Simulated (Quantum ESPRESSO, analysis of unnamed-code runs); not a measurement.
## MgF2 (P4_2/mnm), nudged elastic band: V_F hop (2.8 Å) (q = 0) (Quantum ESPRESSO)

How high is the barrier when F changes place in MgF2 (P4_2/mnm)? The case: V_F hop (2.8 Å), charge 0, in a cell of 72 host atoms with 1 F taken out.

Calculated with Quantum ESPRESSO 7.5; Quantum ESPRESSO plane-wave DFT, PBEsol, GBRV 1.5 PBEsol potentials; nudged elastic band between two relaxed defect structures.

## Step 1: Set-up

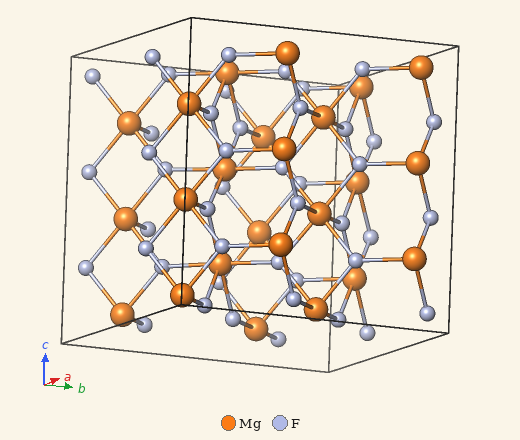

The cell as given, from a free direction (magnesium orange, fluorine light blue).

The cell holds 71 atoms: 24 Mg and 47 F. Its edges and angles: a = 9.195 Å, b = 9.195 Å, c = 9.131 Å, α = 90.0°, β = 90.0°, γ = 90.0°. It derives from MgF2 (space group P4_2/mnm). Nearest the centre at fractional (0.526, 0.625, 0.583): Mg67 at 1.37 Å, F70 at 1.37 Å, F47 at 2.30 Å, Mg60 at 2.46 Å, F64 at 2.55 Å, F33 at 2.55 Å, Mg61 at 2.56 Å, F32 at 2.72 Å.

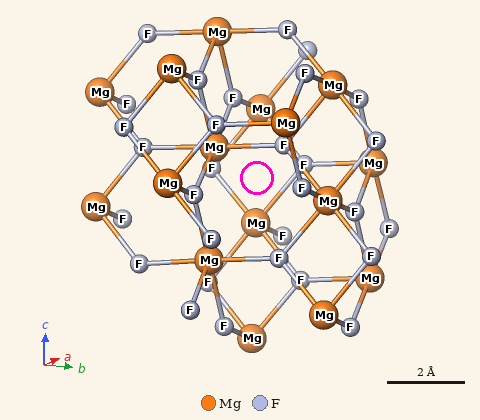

The atoms within 5 Å of the centre. A ring marks the middle of the ideal hop wherever no atom is near it.

The cell's shortest repeat is 9.1 Å.

## Step 2: Relaxation of the start point, charge 0

A barrier is counted from a minimum, so both ends are relaxed first. Small random displacements break the symmetry of the ideal sites, so that the defect can distort if it gains by it. The cell holds an odd number of electrons, so the run is spin-polarised with the moment held at 1 μB.

The input, pw.in:

```
&CONTROL
  calculation = 'relax'
  prefix = 'pwscf'
  outdir = './tmp'
  pseudo_dir = './pseudo'
  tprnfor = .true.
  disk_io = 'low'
  nstep = 70
  forc_conv_thr = 0.0012
  etot_conv_thr = 0.0001
/
&SYSTEM
  ibrav = 0
  nat = 71
  ntyp = 2
  ecutwfc = 36
  ecutrho = 288
  nbnd = 289
  occupations = 'fixed'
  nspin = 2
  starting_magnetization(1) = 0.05
  starting_magnetization(2) = 0.0714
  tot_magnetization = 1
  nosym = .true.
/
&ELECTRONS
  conv_thr = 7d-08
  electron_maxstep = 100
  mixing_beta = 0.3
/
&IONS
  ion_dynamics = 'bfgs'
/
ATOMIC_SPECIES
Mg    24.3050 mg_pbesol_v1.4.uspp.F.UPF
F     18.9984 f_pbesol_v1.4.uspp.F.UPF
CELL_PARAMETERS angstrom
   9.1949209707    0.0000000000    0.0000000000
   0.0000000000    9.1949209707    0.0000000000
   0.0000000000    0.0000000000    9.1306547926
ATOMIC_POSITIONS crystal
Mg     0.2500000000    0.2500000000    0.1666666667
Mg     0.0000000000    0.0000000000    0.0000000000
F      0.3485439529    0.3485439529    0.0000000000
F      0.4014560471    0.0985439529    0.1666666667
F      0.1514560471    0.1514560471    0.0000000000
F      0.0985439529    0.4014560471    0.1666666667
Mg     0.2500000000    0.2500000000    0.5000000000
Mg     0.0000000000    0.0000000000    0.3333333333
F      0.3487462135    0.3483027503    0.3300630260
F      0.4014560471    0.0985439529    0.5000000000
F      0.1514560471    0.1514560471    0.3333333333
F      0.0985439529    0.4014560471    0.5000000000
Mg     0.2500000000    0.2500000000    0.8333333333
Mg     0.0000000000    0.0000000000    0.6666666667
F      0.3463611479    0.3486796196    0.6691048601
F      0.4014560471    0.0985439529    0.8333333333
F      0.1514560471    0.1514560471    0.6666666667
F      0.0985439529    0.4014560471    0.8333333333
Mg     0.2500000000    0.7500000000    0.1666666667
Mg     0.0000000000    0.5000000000    0.0000000000
F      0.3485439529    0.8485439529    0.0000000000
F      0.3985556539    0.5971286816    0.1661839735
F      0.1514560471    0.6514560471    0.0000000000
F      0.0985439529    0.9014560471    0.1666666667
Mg     0.2488749135    0.7497636802    0.5030749082
Mg     0.0000000000    0.5000000000    0.3333333333
F      0.3480344528    0.8516464817    0.3324555645
F      0.1514560471    0.6514560471    0.3333333333
F      0.0985439529    0.9014560471    0.5000000000
Mg     0.2489722928    0.7527017328    0.8348570856
Mg     0.0000000000    0.5000000000    0.6666666667
F      0.3513973142    0.8485293093    0.6682599325
F      0.3995000754    0.5990692453    0.8307573487
F      0.1484995922    0.6510137735    0.6653502593
F      0.0985439529    0.9014560471    0.8333333333
Mg     0.7500000000    0.2500000000    0.1666666667
Mg     0.5000000000    0.0000000000    0.0000000000
F      0.8485439529    0.3485439529    0.0000000000
F      0.9014560471    0.0985439529    0.1666666667
F      0.6514560471    0.1514560471    0.0000000000
F      0.5985439529    0.4014560471    0.1666666667
Mg     0.7500000000    0.2500000000    0.5000000000
Mg     0.5000000000    0.0000000000    0.3333333333
F      0.8485439529    0.3485439529    0.3333333333
F      0.9014560471    0.0985439529    0.5000000000
F      0.6514560471    0.1514560471    0.3333333333
F      0.5981909583    0.3993028598    0.5024428105
Mg     0.7500000000    0.2500000000    0.8333333333
Mg     0.4989241310   -0.0021956938    0.6688420692
F      0.8480300254    0.3517655867    0.6667114209
F      0.9014560471    0.0985439529    0.8333333333
F      0.6514560471    0.1514560471    0.6666666667
F      0.5965878869    0.4003112097    0.8356968022
Mg     0.7500000000    0.7500000000    0.1666666667
Mg     0.5022571050    0.4976679099   -0.0003367994
F      0.8485439529    0.8485439529    0.0000000000
F      0.9014560471    0.5985439529    0.1666666667
F      0.6535175090    0.6490115008   -0.0006523160
F      0.5985439529    0.9014560471    0.1666666667
Mg     0.7471765056    0.7516240391    0.4998105349
Mg     0.4984385144    0.4982020121    0.3355792828
F      0.8485439529    0.8485439529    0.3333333333
F      0.9041746376    0.6001164286    0.5008903077
F      0.6504165688    0.6489070772    0.3350970192
F      0.6013671329    0.9010450105    0.5015940896
Mg     0.7517386176    0.7518492862    0.8353977303
Mg     0.4992619496    0.5024540893    0.6646331101
F      0.8506694156    0.8497622494    0.6688366378
F      0.9014560471    0.5985439529    0.8333333333
F      0.6488728807    0.6527056449    0.6651030704
F      0.5985220262    0.9029402806    0.8304074418
K_POINTS gamma
```

Launch:

```
> OMP_NUM_THREADS=1 mpirun -n 4 pw.x -in pw.in > pw.out
```

Log:

```text
[shortened: banners, details of potentials and solvers, and blank lines are left out]
     gamma-point specific algorithms are used
     Message from routine setup:
     the system is metallic, specify occupations
     one sub-group per band group will be used
     scalapack distributed-memory algorithm (size of sub-group:  2*  2 procs)
     bravais-lattice index     =            0
     lattice parameter (alat)  =      17.3759  a.u.
     unit-cell volume          =    5209.4818 (a.u.)^3
     number of atoms/cell      =           71
     number of atomic types    =            2
     number of electrons       =       569.00 (up: 285.00, down: 284.00)
     number of Kohn-Sham states=          289
     kinetic-energy cutoff     =      36.0000  Ry
     charge density cutoff     =     288.0000  Ry
     scf convergence threshold =      7.0E-08
     mixing beta               =       0.3000
     number of iterations used =            8  plain     mixing
     energy convergence thresh.=      1.0E-04
     force convergence thresh. =      1.2E-03
     Exchange-correlation= SLA  PW   PSX  PSC
                           (   1   4  10   8   0   0   0)
     nstep                     =           70
     crystal axes: (cart. coord. in units of alat)
               a(1) = (   1.000000   0.000000   0.000000 )
               a(2) = (   0.000000   1.000000   0.000000 )
               a(3) = (   0.000000   0.000000   0.993011 )
     PseudoPot. # 1 for Mg read from file:
     mg_pbesol_v1.4.uspp.F.UPF
     Pseudo is Ultrasoft, Zval = 10.0
[...]
PseudoPot. # 2 for F  read from file:
     f_pbesol_v1.4.uspp.F.UPF
     Pseudo is Ultrasoft, Zval =  7.0
     atomic species   valence    mass     pseudopotential
     Mg               10.00    24.30500     Mg( 1.00)
     F                 7.00    18.99840     F ( 1.00)
     Starting magnetic structure
     atomic species   magnetization
     Mg              0.050
     F               0.071
     No symmetry found
     site n.     atom                  positions (alat units)
         1        Mg     tau(   1) = (   0.2500000   0.2500000   0.1655018  )
         2        Mg     tau(   2) = (   0.0000000   0.0000000   0.0000000  )
[...]
number of k points=     1
                       cart. coord. in units 2pi/alat
        k(    1) = (   0.0000000   0.0000000   0.0000000), wk =   1.0000000
     Dense  grid:   214989 G-vectors     FFT dimensions: (  96,  96,  96)
     Smooth grid:    75957 G-vectors     FFT dimensions: (  72,  72,  72)
     Generating pointlists ...
     new r_m :   0.0861 (alat units)  1.4965 (a.u.) for type    1
     new r_m :   0.0861 (alat units)  1.4965 (a.u.) for type    2
     starting charge     561.7945, renormalised to     569.0000
     Self-consistent Calculation
     iteration #  1     ecut=    36.00 Ry     beta= 0.30
     total energy              =   -5293.02941948 Ry
     estimated scf accuracy    <       5.19271234 Ry
     total magnetization       =     1.00 Bohr mag/cell
[...]
iteration # 10     ecut=    36.00 Ry     beta= 0.30
[...]
k = 0.0000 0.0000 0.0000 (  9503 PWs)   bands (ev):
   -68.5023 -68.4133 -68.3830 -68.2828 -68.2439 -68.2436 -68.2318 -68.2253
   -68.2234 -68.2075 -68.2035 -68.1935 -68.1904 -68.1873 -68.1843 -68.1686
[...]
k = 0.0000 0.0000 0.0000 (  9503 PWs)   bands (ev):
   -68.4816 -68.3906 -68.3601 -68.2824 -68.2436 -68.2434 -68.2316 -68.2251
   -68.2234 -68.2073 -68.2027 -68.1935 -68.1901 -68.1873 -68.1843 -68.1685
[...]
highest occupied, lowest unoccupied level (ev):     7.0925    8.4617
!    total energy              =   -5293.60851643 Ry
     estimated scf accuracy    <       0.00000007 Ry
[...]
total magnetization       =     1.00 Bohr mag/cell
     absolute magnetization    =     1.02 Bohr mag/cell
     convergence has been achieved in  10 iterations
     Forces acting on atoms (cartesian axes, Ry/au):
     atom    1 type  1   force =    -0.00209909   -0.00100090   -0.00537238
     atom    2 type  1   force =     0.00066121    0.00257470    0.00117687
[...]
Total force =     0.070725     Total SCF correction =     0.000856
[...]
number of scf cycles    =   1
     number of bfgs steps    =   0
     energy             new  =   -5293.6085164337 Ry
     new trust radius        =       0.0217015494 bohr
[...]
ATOMIC_POSITIONS (crystal)
Mg               0.2498791954        0.2499423971        0.1663553042
Mg               0.0000380532        0.0001481767        0.0000682070
[...]
Self-consistent Calculation
[...]
k = 0.0000 0.0000 0.0000 (  9503 PWs)   bands (ev):
[...]
k = 0.0000 0.0000 0.0000 (  9503 PWs)   bands (ev):
[...]
highest occupied, lowest unoccupied level (ev):     7.1995    8.5226
!    total energy              =   -5293.61560722 Ry
[...]
convergence has been achieved in   7 iterations
     Forces acting on atoms (cartesian axes, Ry/au):
[...]
Total force =     0.024386     Total SCF correction =     0.000153
[...]
number of scf cycles    =   3
     number of bfgs steps    =   2
     energy             old  =   -5293.6126621074 Ry
     energy             new  =   -5293.6156072250 Ry
     CASE: energy            _new < energy            _old
     new trust radius        =       0.0231753334 bohr
[...]
ATOMIC_POSITIONS (crystal)
[...]
Self-consistent Calculation
[...]
k = 0.0000 0.0000 0.0000 (  9503 PWs)   bands (ev):
[...]
k = 0.0000 0.0000 0.0000 (  9503 PWs)   bands (ev):
[...]
highest occupied, lowest unoccupied level (ev):     7.2641    8.5569
!    total energy              =   -5293.61694228 Ry
[...]
convergence has been achieved in   6 iterations
     Forces acting on atoms (cartesian axes, Ry/au):
[...]
Total force =     0.012012     Total SCF correction =     0.000142
[...]
number of scf cycles    =   5
     number of bfgs steps    =   4
     energy             old  =   -5293.6167273341 Ry
     energy             new  =   -5293.6169422819 Ry
     CASE: energy            _new < energy            _old
     new trust radius        =       0.0103109662 bohr
[...]
ATOMIC_POSITIONS (crystal)
[...]
Self-consistent Calculation
[...]
k = 0.0000 0.0000 0.0000 (  9503 PWs)   bands (ev):
[...]
k = 0.0000 0.0000 0.0000 (  9503 PWs)   bands (ev):
[...]
highest occupied, lowest unoccupied level (ev):     7.2755    8.5622
!    total energy              =   -5293.61731668 Ry
[...]
convergence has been achieved in   7 iterations
     Forces acting on atoms (cartesian axes, Ry/au):
[...]
Total force =     0.006210     Total SCF correction =     0.000077
[...]
number of scf cycles    =   7
     number of bfgs steps    =   6
     energy             old  =   -5293.6171423620 Ry
     energy             new  =   -5293.6173166827 Ry
     CASE: energy            _new < energy            _old
     new trust radius        =       0.0042013103 bohr
[...]
ATOMIC_POSITIONS (crystal)
[...]
Self-consistent Calculation
[...]
Magnetic moment per site  (integrated on atomic sphere of radius R)
     atom   1 (R=0.086)  charge=  8.0160  magn=  0.0005
     atom   2 (R=0.086)  charge=  8.0159  magn=  0.0001
[...]
End of self-consistent calculation
 ------ SPIN UP ------------
          k = 0.0000 0.0000 0.0000 (  9503 PWs)   bands (ev):
   -68.3868 -68.3495 -68.3454 -68.2356 -68.2002 -68.1959 -68.1947 -68.1938
   -68.1933 -68.1920 -68.1904 -68.1899 -68.1893 -68.1870 -68.1870 -68.1857
[...]
11.4082
 ------ SPIN DOWN ----------
          k = 0.0000 0.0000 0.0000 (  9503 PWs)   bands (ev):
   -68.3657 -68.3283 -68.3241 -68.2346 -68.1997 -68.1954 -68.1941 -68.1936
   -68.1927 -68.1916 -68.1903 -68.1895 -68.1891 -68.1865 -68.1864 -68.1853
[...]
11.6558
     highest occupied, lowest unoccupied level (ev):     7.2744    8.5615
!    total energy              =   -5293.61741207 Ry
[...]
The total energy is the sum of the following terms:
     one-electron contribution =   -3375.06968676 Ry
     hartree contribution      =    1872.74108201 Ry
     xc contribution           =    -838.31229247 Ry
     ewald contribution        =   -2952.97651485 Ry
[...]
convergence has been achieved in   6 iterations
     Forces acting on atoms (cartesian axes, Ry/au):
     atom    1 type  1   force =     0.00014353    0.00018694   -0.00045483
     atom    2 type  1   force =     0.00043022   -0.00004952    0.00016766
[...]
Total force =     0.004776     Total SCF correction =     0.000086
     Energy error            =      4.8E-05 Ry
     Gradient error          =      1.1E-03 Ry/Bohr
     bfgs converged in   9 scf cycles and   8 bfgs steps
     (criteria: energy <  1.0E-04 Ry, force <  1.2E-03 Ry/Bohr)
     End of BFGS Geometry Optimization
     Final energy             =   -5293.6174120728 Ry
Begin final coordinates
ATOMIC_POSITIONS (crystal)
Mg               0.2495303181        0.2495646960        0.1665656284
Mg              -0.0003081952       -0.0000038884        0.0000940967
[...]
End final coordinates
   JOB DONE.
```

Wall time 7.3 min (4 MPI ranks of Arm Neoverse V1, shared host); peak memory 1.5 GiB; 29 min of CPU time.

Step by step:

| step | energy less that of the first step (eV) |
| --- | --- |
| 0 | 0.0000 |
| 1 | -0.0564 |
| 2 | -0.0965 |
| 3 | -0.1117 |
| 4 | -0.1146 |
| 5 | -0.1174 |
| 6 | -0.1197 |
| 7 | -0.1204 |
| 8 | -0.1210 |

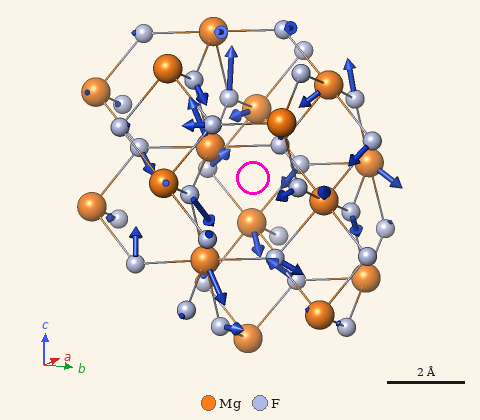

Displacements in the relaxation near the centre, exaggerated; the longest in the cell stands for 0.05 Å. A ring marks the middle of the ideal hop wherever no atom is near it.

The atoms that moved most (Å):

| atom | dx | dy | dz | length |
| --- | --- | --- | --- | --- |
| F47 | -0.026 | 0.034 | -0.020 | 0.047 |
| F33 | 0.014 | -0.005 | 0.041 | 0.044 |
| Mg67 | 0.003 | -0.020 | 0.036 | 0.041 |
| Mg61 | 0.013 | 0.012 | -0.035 | 0.039 |
| F27 | 0.006 | -0.029 | 0.014 | 0.033 |
| F71 | 0.004 | -0.009 | 0.031 | 0.033 |
| F34 | 0.028 | 0.006 | 0.012 | 0.031 |
| F9 | -0.004 | 0.001 | 0.030 | 0.031 |

Neighbours of F70 at the end:

| atom | distance (Å) |
| --- | --- |
| Mg67 | 1.968 |
| Mg60 | 1.993 |
| Mg66 | 1.994 |
| F68 | 2.567 |
| F47 | 2.796 |
| F71 | 2.797 |
| F65 | 2.803 |
| F33 | 2.804 |
| F69 | 2.806 |
| F53 | 2.807 |
| F63 | 2.812 |

This step gave:

| Quantity | Value |
| --- | --- |
| total moment | 1.0000 μB |
| integral of the absolute spin density | 1.016 μB |
| highest filled level | 7.274 eV |
| lowest empty level | 8.562 eV |
| r.m.s. move of the farther half of the atoms | 0.002921 Å |
| largest move from the ideal geometry of this structure, a common shift of the far atoms taken out | 0.03238 Å |

The relaxation gained 0.121 eV and ended with a largest force component of 0.028 eV/Å.

[end of part 1 of 3]

[Logs are printed without paths, hosts, clocks, repeated set-up lines and the standing remarks that a program may print on its own settings, such as how far it seeks lower states.]

[Hosts, paths, dates, database ids (printed as entryN), source tags and the programs' standing remarks are cut or masked in the printed files.]
